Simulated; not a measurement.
# Formation energy of La_Al in AlP

La on an Al site (La_Al) in AlP (F4̄3m), in a supercell of 54 atoms, by r²SCAN. Formation energies are given with chemical potentials of the pure elements. For Al that is the Al-rich limit. Other conditions shift all charge states alike, by an amount that depends on the compounds of La too. Each straight piece belongs to one charge state, whose charge is the slope; dots mark the transition levels.

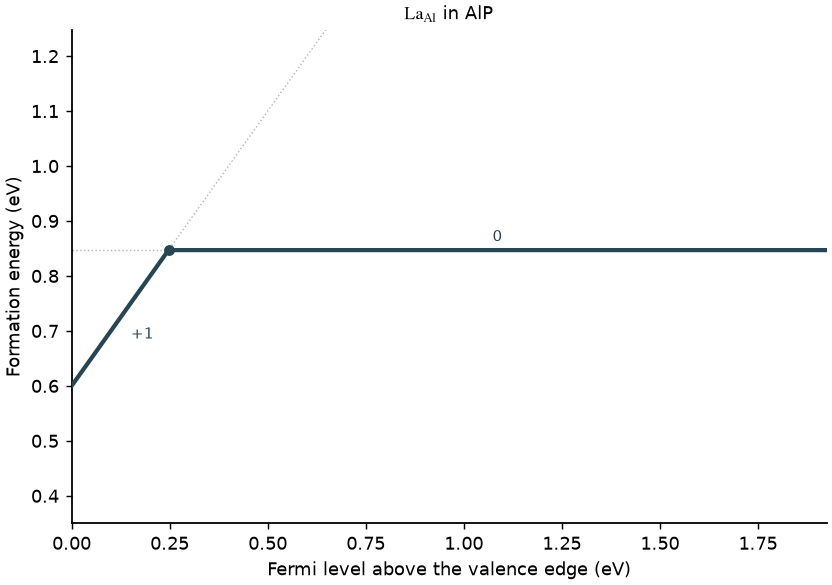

As the Fermi level rises through the gap, the lowest state goes +1 → 0. The transition level is ε(+1/0) = 0.25 eV above the valence edge.

| charge state | formation energy at the valence edge (eV) | at the conduction edge (eV) |
| --- | --- | --- |
| +1 | 0.60 | 2.52 |
| 0 | 0.85 | 0.85 |

Charge states from +1 to −1 were run. In charge state −1 carriers would sit in a band of the host, so it is left out. Charged states carry corrections for the periodic images and the potential's zero, of up to 0.46 eV. The gap is 1.92 eV in r²SCAN, as a rule still less than the measured one. The chemical potential of La is that of the pure element; where a compound with the host's elements holds it more firmly, the true limit is lower, which raises all these energies alike and leaves the levels alone.

Values given without a source come from calculations.

Wall times in the study that this comes from, which may hold more runs than are used here, all on 4 threads of Arm Neoverse V2, shared host:

| run | level | formula | atoms | charge | k-mesh | cutoff | runs | wall time |
| --- | --- | --- | --- | --- | --- | --- | --- | --- |
| relaxation of atoms | r2SCAN, spin-polarised | LaAl26P27 | 54 | -1 | 2×2×2 | 500 eV | 1 | 12 min |
| relaxation of atoms | r2SCAN | LaAl26P27 | 54 | 0 | 2×2×2 | 500 eV | 1 | 3.9 min |
| relaxation of atoms | r2SCAN, spin-polarised | LaAl26P27 | 54 | +1 | 2×2×2 | 500 eV | 1 | 22 min |
| relaxation of atoms | r2SCAN | AlP | 2 | 0 | 6×6×6 | 500 eV | 1 | 1.6 s |
| SCF and fields at the nuclei, from a saved state | r2SCAN, spin-polarised | LaAl26P27 | 54 | -1 | 2×2×2 | 500 eV | 1 | 1.7 min |
| SCF, from a saved state | r2SCAN | LaAl26P27 | 54 | 0 | 2×2×2 | 500 eV | 3 | 46 to 66 s each |
| SCF and fields at the nuclei, from a saved state | r2SCAN, spin-polarised | LaAl26P27 | 54 | +1 | 2×2×2 | 500 eV | 1 | 89 s |
| SCF and bands | r2SCAN | AlP | 2 | 0 | 6×6×6 | 500 eV | 1 | 2.4 s |
| place-levels (post-processing) | r2SCAN | LaAl26P27 | 54 | 0 | – | – | 1 | 0.27 s |

Each time is that of one step. Some steps read the files of earlier runs, which need not all be listed here.
